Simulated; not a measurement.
# Be2H2 (singlet): correlated methods under varied settings at distance Be1–Be2 = 3.339 Å

Aim: run Be2H2 (singlet) at one geometry under a spread of methods and options, and see what each costs and gives.

Computed with an electronic-structure code, Gaussian basis. Level: the settings change from run to run.

27 further runs of the same task are left out: 15 for a known fault of the program, 10 that didn't finish, 2 set aside as unsound or not needed.

## 1. What is computed

The geometry derives from a PBE0/def2-TZVP stationary point (not a proven minimum). One bond is set to the value named and the two fragments are kept rigid.

4 atoms, charge 0, spin multiplicity 1.

Atoms are counted from 1 here; the program's logs count them from 0.

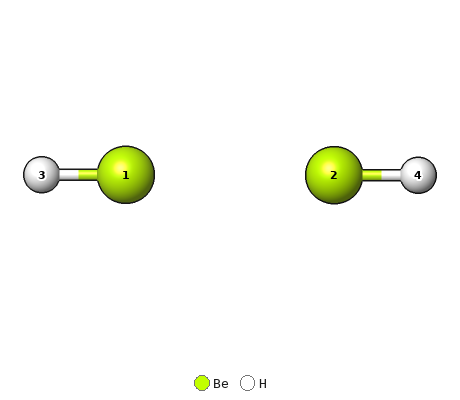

The structure; beryllium green, hydrogen white; atoms are numbered from 1 in the order of the file.

## 2. CCSD(T) on UHF/STO-3G

Input file in.yaml:

```yaml
crystal:
  periodic: [false, false, false]
  atoms:
    - {symbol: Be, position_ang: [0.000000, 0.000000, 1.669500]}
    - {symbol: Be, position_ang: [0.000000, 0.000000, -1.669500]}
    - {symbol: H, position_ang: [0.000000, 0.000000, 3.017018]}
    - {symbol: H, position_ang: [0.000000, 0.000000, -3.017018]}
basis:
  gaussian: {orbitals: STO-3G}
magnetization: {spin_polarized: true, initial_magnetization: 0}
correlation: {method: ccsd_t, electrons: outside_noble_gas, diis_vectors: 2}
scf: {omitted_lower_state_checks: [cluster_reference]}
```

Command:

```bash
$ dft run in.yaml --threads 1 --pin off --events-out ev --progress --plain --max-ram 2393MiB
```

The log of the run (excerpt; [...] marks lines left out):

```text
Functional definition: HF
  name "HF"
  cite "Fock, Z. Phys. 61, 126 (1930) doi:10.1007/BF01340294"
  parent pbe
[...]
139 factors; integrals over basis functions are off by at most 1.8e-3 eV
[...]
mean field -813.13149800 eV, -29.8820313910 hartree, gradient 9.1e-7 eV, S^2 0.722539; 4 other end points of the search recorded, 0 dependent functions left out
2 core orbitals not correlated: weight in the atoms' cores, before any rotation towards them, 1.000 or more for the frozen orbitals, at most 0.000 for the correlated occupied ones
reference -813.13149800 eV, -29.8820313910 hartree; 3, 3 occupied and 7, 7 virtual orbitals, 139 factors
second order -0.77409244 eV of doubles, -0.00000000 eV of singles
cycle   1  -1.06390017 eV  change   -2.9e-1 eV  update   6.1e-2
[...]
cycle  26  -1.68942856 eV  change   -4.0e-6 eV  update   1.5e-6
perturbative correction -0.04708830 eV, -0.0017304631 hartree
Total energy: -814.86801485 eV, -29.9458472085 hartree
Checks for a lower state left out: cluster_reference
```

Run time: 0.24 s. Hardware: 1 thread of Arm Neoverse V1, shared host.

From the report: ⟨S²⟩ of the determinant 0.723 (pure singlet: 0.00); correlation -1.7365 eV; T1 0.109; largest double amplitude 0.44. The determinant is far from a pure spin state, so its energy mixes those of several spin states (harmless only where they are near-degenerate, as at dissociation).

## 3. CASSCF(4,4)/6-31G

Input file in.yaml:

```yaml
crystal:
  periodic: [false, false, false]
  atoms:
    - {symbol: Be, position_ang: [0.000000, 0.000000, 1.669500]}
    - {symbol: Be, position_ang: [0.000000, 0.000000, -1.669500]}
    - {symbol: H, position_ang: [0.000000, 0.000000, 3.017018]}
    - {symbol: H, position_ang: [0.000000, 0.000000, -3.017018]}
basis:
  gaussian: {orbitals: 6-31G}
correlation: {active_space: {window: {electrons: 4, orbitals: 4}, states: [{multiplicity: 1, weights: [1, 1, 1]}]}}
output: {forces: true}
```

Same command.

The log of the run (excerpt; [...] marks lines left out):

```text
Functional definition: HF
  name "HF"
  cite "Fock, Z. Phys. 61, 126 (1930) doi:10.1007/BF01340294"
  parent pbe
[...]
487 factors; integrals over basis functions are off by at most 2.0e-7 eV
[...]
mean field -824.27916297 eV, -30.2917005225 hartree, gradient 2.2e-6 eV, S^2 0.000000; 0 other end points of the search recorded, 0 dependent functions left out
reference -824.27916297 eV, -30.2917005225 hartree; 5, 5 occupied and 17, 17 virtual orbitals, 487 factors
state -823.98924243 eV, -30.2810461394 hartree
state -821.12445385 eV, -30.1757671009 hartree
state -820.99874931 eV, -30.1711475442 hartree
[...]
WARN: the results are in doubt because the forces break the atoms' symmetry
Total energy: -822.03748186 eV, -30.2093202615 hartree
Atom 0 at     0.000000     0.000000     1.669500 Å, force    -0.117521    -0.049215    -1.155421 eV/Å
Atom 1 at     0.000000     0.000000    -1.669500 Å, force     0.262726     0.110024     1.113050 eV/Å
Atom 2 at     0.000000     0.000000     3.017018 Å, force     0.032604     0.013654    -0.100880 eV/Å
Atom 3 at     0.000000     0.000000    -3.017018 Å, force    -0.177809    -0.074463     0.143252 eV/Å
Dipole moment:    -0.024672    -0.010332     0.477761 e Å
In doubt: the forces break the atoms' symmetry
```

Wall time 0.69 s (1 thread of Arm Neoverse V1, shared host).

From the report: 36 determinants; active occupations (of the averaged states) 1.99, 1.33, 0.34, 0.34. The program marks this result as in doubt; its last lines say why.

## 4. BCCD(T)/cc-pVDZ

in.yaml, as its differences from that of step 3:

```diff
@@ -8,4 +8,7 @@
 basis:
-  gaussian: {orbitals: 6-31G}
-correlation: {active_space: {window: {electrons: 4, orbitals: 4}, states: [{multiplicity: 1, weights: [1, 1, 1]}]}}
-output: {forces: true}
+  gaussian: {orbitals: cc-pVDZ}
+magnetization: {spin_polarized: true, initial_magnetization: 0}
+hamiltonian: {xc: {name: PBE0}}
+correlation: {method: bccd_t, electrons: outside_noble_gas}
+accuracy: high
+scf: {lower_state_search: off}
```

Launched as before.

The log of the run (excerpt; [...] marks lines left out):

```text
Functional definition: PBE0
  name "PBE0"
  cite "Adamo & Barone, J. Chem. Phys. 110, 6158 (1999) doi:10.1063/1.478522"
  cite "Perdew, Burke & Ernzerhof, Phys. Rev. Lett. 77, 3865 (1996) doi:10.1103/PhysRevLett.77.3865"
  parent pbe
[...]
737 factors; integrals over basis functions are off by at most 2.4e-9 eV
[...]
mean field -829.48724899 eV, -30.4830941538 hartree, gradient 2.1e-9 eV, S^2 0.000000; 0 other end points of the search recorded, 0 dependent functions left out
2 core orbitals not correlated: weight in the atoms' cores, before any rotation towards them, 1.000 or more for the frozen orbitals, at most 0.000 for the correlated occupied ones
reference -824.56199130 eV, -30.3020942720 hartree; 3, 3 occupied and 33, 33 virtual orbitals, 737 factors
second order -2.24612658 eV of doubles, -0.07307371 eV of singles
cycle   1  -2.80695120 eV  change   -4.9e-1 eV  update   7.2e-2
[...]
cycle  24  -3.07780723 eV  change   2.3e-10 eV  update  2.6e-10
perturbative correction -0.06357486 eV, -0.0023363331 hartree
Total energy: -827.70337339 eV, -30.4175379344 hartree
Checks for a lower state left out: stability, starts, cluster_reference, orbital_swaps, neighbouring_geometries, increment
```

Wall time 2.3 s (1 thread of Arm Neoverse V1, shared host).

From the report: ⟨S²⟩ of the determinant 0.000 (pure singlet: 0.00); correlation -3.1414 eV; largest double amplitude 0.21.

## 5. CCSD/cc-pVDZ

Input file in.yaml:

```yaml
crystal:
  periodic: [false, false, false]
  atoms:
    - {symbol: Be, position_ang: [0.000000, 0.000000, 1.669500]}
    - {symbol: Be, position_ang: [0.000000, 0.000000, -1.669500]}
    - {symbol: H, position_ang: [0.000000, 0.000000, 3.017018]}
    - {symbol: H, position_ang: [0.000000, 0.000000, -3.017018]}
basis:
  gaussian: {orbitals: cc-pVDZ}
magnetization: {spin_polarized: false}
hamiltonian: {xc: {name: B3LYP}}
correlation: {method: ccsd, electrons: valence}
accuracy: high
scf: {lower_state_search: light}
output: {forces: true}
```

Same command.

The log of the run (excerpt; [...] marks lines left out):

```text
Functional definition: B3LYP
  name "B3LYP"
  cite "Stephens, Devlin, Chabalowski & Frisch, J. Phys. Chem. 98, 11623 (1994) doi:10.1021/j100096a001"
  cite "Becke, Phys. Rev. A 38, 3098 (1988) doi:10.1103/PhysRevA.38.3098"
  cite "Lee, Yang & Parr, Phys. Rev. B 37, 785 (1988) doi:10.1103/PhysRevB.37.785"
  cite "Vosko, Wilk & Nusair, Can. J. Phys. 58, 1200 (1980) doi:10.1139/p80-159"
[...]
737 factors; integrals over basis functions are off by at most 2.4e-9 eV
[...]
mean field -831.68527628 eV, -30.5638701667 hartree, gradient 6.6e-10 eV, S^2 0.000000; 0 other end points of the search recorded, 0 dependent functions left out
reference -824.52415299 eV, -30.3007037399 hartree; 5, 5 occupied and 33, 33 virtual orbitals, 737 factors
second order -2.31331388 eV of doubles, -0.12135979 eV of singles
cycle   1  -2.92068735 eV  change   -4.9e-1 eV  update   7.1e-2
[...]
cycle  25  -3.17815843 eV  change  -2.8e-11 eV  update  1.7e-10
[...]
Total energy: -827.70231142 eV, -30.4174989080 hartree
Atom 0 at     0.000000     0.000000     1.669500 Å, force     0.000000    -0.000000    -1.650563 eV/Å
Atom 1 at     0.000000     0.000000    -1.669500 Å, force    -0.000000     0.000000     1.650563 eV/Å
Atom 2 at     0.000000     0.000000     3.017018 Å, force    -0.000000     0.000000     0.016687 eV/Å
Atom 3 at     0.000000     0.000000    -3.017018 Å, force    -0.000000     0.000000    -0.016687 eV/Å
Dipole moment:    -0.000000     0.000000     0.000000 e Å
```

Run time: 4 s. Hardware: 1 thread of Arm Neoverse V1, shared host.

From the report: correlation -3.1782 eV; T1 0.012; largest double amplitude 0.21. The orbitals are Kohn-Sham ones, so correlation energy and T1 don't compare with those on Hartree-Fock orbitals.

## 6. MRCISD+Q(relaxed)(6,5)/STO-3G

Input file in.yaml:

```yaml
crystal:
  periodic: [false, false, false]
  atoms:
    - {symbol: Be, position_ang: [0.000000, 0.000000, 1.669500]}
    - {symbol: Be, position_ang: [0.000000, 0.000000, -1.669500]}
    - {symbol: H, position_ang: [0.000000, 0.000000, 3.017018]}
    - {symbol: H, position_ang: [0.000000, 0.000000, -3.017018]}
basis:
  gaussian: {orbitals: STO-3G, point_charges: [{charge: 1.00, position_ang: [2.526, 0.047, 0.158]}]}
hamiltonian: {pseudopotentials: {relativity: scalar}}
correlation: {method: fic_mrcisd_q_relaxed, electrons: valence, active_space: {window: {electrons: 6, orbitals: 5}}}
accuracy: high
```

The command is unchanged.

The log of the run:

```text
Functional definition: HF
  name "HF"
  cite "Fock, Z. Phys. 61, 126 (1930) doi:10.1007/BF01340294"
  parent pbe
  exchange = exact_x
  correlation = 0
181 factors; integrals over basis functions are off by at most 5.4e-8 eV
mean field evaluation 1: about -811.0573 eV, gradient 1.2e1 eV
mean field evaluation 2: about -811.0272 eV, gradient 1.2e1 eV
mean field evaluation 4: about -812.6303 eV, gradient 3.1e-1 eV
mean field evaluation 8: about -812.6274 eV, gradient 1.7e-4 eV
mean field -812.62739605 eV, -29.8635059862 hartree, gradient 1.1e-8 eV, S^2 0.000000; 0 other end points of the search recorded, 0 dependent functions left out; unrestricted orbitals would lower it
reference -812.62739605 eV, -29.8635059862 hartree; 5, 5 occupied and 7, 7 virtual orbitals, 181 factors
state -814.42161650 eV, -29.9294423717 hartree
contracted CI cycle   1: correlation 0.00000000 eV, 0.0000000000 hartree, residual 5.03e0 eV
contracted CI cycle   2: correlation -0.73774983 eV, -0.0271118061 hartree, residual 1.77e0 eV
contracted CI cycle   3: correlation -0.78657885 eV, -0.0289062395 hartree, residual 6.08e-1 eV
contracted CI cycle   4: correlation -0.79646715 eV, -0.0292696281 hartree, residual 4.44e-1 eV
contracted CI cycle   5: correlation -0.80070914 eV, -0.0294255181 hartree, residual 1.75e-1 eV
contracted CI cycle   6: correlation -0.80107437 eV, -0.0294389402 hartree, residual 2.89e-2 eV
contracted CI cycle   7: correlation -0.80109785 eV, -0.0294398030 hartree, residual 1.34e-2 eV
contracted CI cycle   8: correlation -0.80110198 eV, -0.0294399547 hartree, residual 4.87e-3 eV
contracted CI cycle   9: correlation -0.80110264 eV, -0.0294399792 hartree, residual 2.27e-3 eV
contracted CI cycle  10: correlation -0.80110279 eV, -0.0294399844 hartree, residual 1.15e-3 eV
contracted CI cycle  11: correlation -0.80110282 eV, -0.0294399857 hartree, residual 5.72e-4 eV
contracted CI cycle  12: correlation -0.80110283 eV, -0.0294399860 hartree, residual 2.25e-4 eV
contracted CI cycle  13: correlation -0.80110283 eV, -0.0294399861 hartree, residual 9.29e-5 eV
contracted CI cycle  14: correlation -0.80110283 eV, -0.0294399861 hartree, residual 4.00e-5 eV
contracted CI cycle  15: correlation -0.80110283 eV, -0.0294399861 hartree, residual 1.47e-5 eV
state -814.42161650 eV, -29.9294423717 hartree; corrected -815.25059340 eV, -29.9599067107 hartree
state -814.42125003 eV, -29.9294289040 hartree
contracted CI cycle   1: correlation 0.00000000 eV, 0.0000000000 hartree, residual 5.04e0 eV
contracted CI cycle   2: correlation -0.73837308 eV, -0.0271347100 hartree, residual 1.77e0 eV
contracted CI cycle   3: correlation -0.78704874 eV, -0.0289235078 hartree, residual 6.10e-1 eV
contracted CI cycle   4: correlation -0.79687174 eV, -0.0292844962 hartree, residual 4.43e-1 eV
contracted CI cycle   5: correlation -0.80107203 eV, -0.0294388540 hartree, residual 1.75e-1 eV
contracted CI cycle   6: correlation -0.80144124 eV, -0.0294524222 hartree, residual 2.89e-2 eV
contracted CI cycle   7: correlation -0.80146441 eV, -0.0294532737 hartree, residual 1.30e-2 eV
contracted CI cycle   8: correlation -0.80146851 eV, -0.0294534245 hartree, residual 4.86e-3 eV
contracted CI cycle   9: correlation -0.80146918 eV, -0.0294534492 hartree, residual 2.23e-3 eV
contracted CI cycle  10: correlation -0.80146932 eV, -0.0294534542 hartree, residual 1.09e-3 eV
contracted CI cycle  11: correlation -0.80146935 eV, -0.0294534554 hartree, residual 5.63e-4 eV
contracted CI cycle  12: correlation -0.80146936 eV, -0.0294534556 hartree, residual 2.09e-4 eV
contracted CI cycle  13: correlation -0.80146936 eV, -0.0294534557 hartree, residual 8.52e-5 eV
contracted CI cycle  14: correlation -0.80146936 eV, -0.0294534557 hartree, residual 4.02e-5 eV
contracted CI cycle  15: correlation -0.80146936 eV, -0.0294534557 hartree, residual 1.50e-5 eV
state -814.42125003 eV, -29.9294289040 hartree; corrected -815.25058726 eV, -29.9599064852 hartree
state -814.42161650 eV, -29.9294423717 hartree; corrected -815.25059340 eV, -29.9599067107 hartree
Total energy: -815.25059340 eV, -29.9599067107 hartree
Relativity: scalar
```

Run time: 0.54 s. Hardware: 1 thread of Arm Neoverse V1, shared host.

From the report: 100 determinants; active occupations 2.00, 1.98, 1.75, 0.25, 0.02.

(Part 1 of 2 ends here.)
